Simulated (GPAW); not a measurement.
# The band structure of BN

Qingsongite (BN), cubic, space group F4̄3m (No. 216), a = 3.615 Å. The plot shows bands calculated in GPAW with the PBE functional (a plane-wave cutoff of 600 eV). Dots are the computed points. Zero is the top of the valence band.

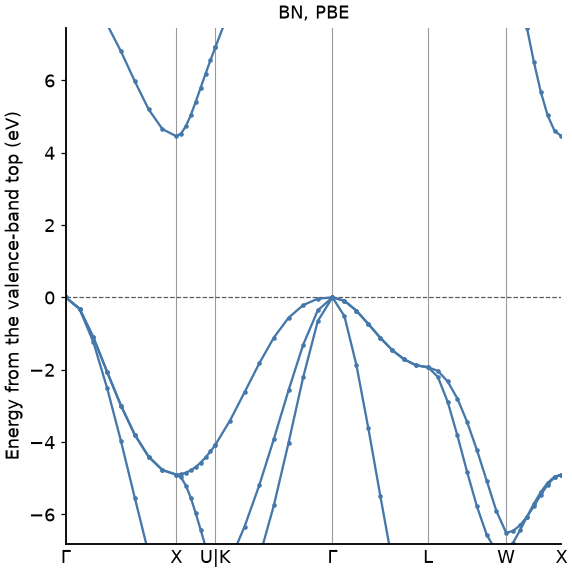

On the lines shown, the highest filled state is at Γ, the lowest empty one at X. That makes an indirect gap of 4.46 eV. Vertical transitions start at 8.83 eV, at Γ. Gaps from PBE tend to fall short of measured ones, often by a third or more.

Wall times in the study that this comes from, which may hold more runs than are used here (GPAW, PBE, BN, 2 atoms, cutoff 600 eV), all on 8 MPI ranks of Intel Xeon Platinum 8488C (Sapphire Rapids), shared host:

| run | k-mesh | wall time |
| --- | --- | --- |
| SCF | 12×12×12 | 4.1 s |
| bands | – | 3.5 s |

Each time is that of one step. Some steps read the files of earlier runs, which need not all be listed here.
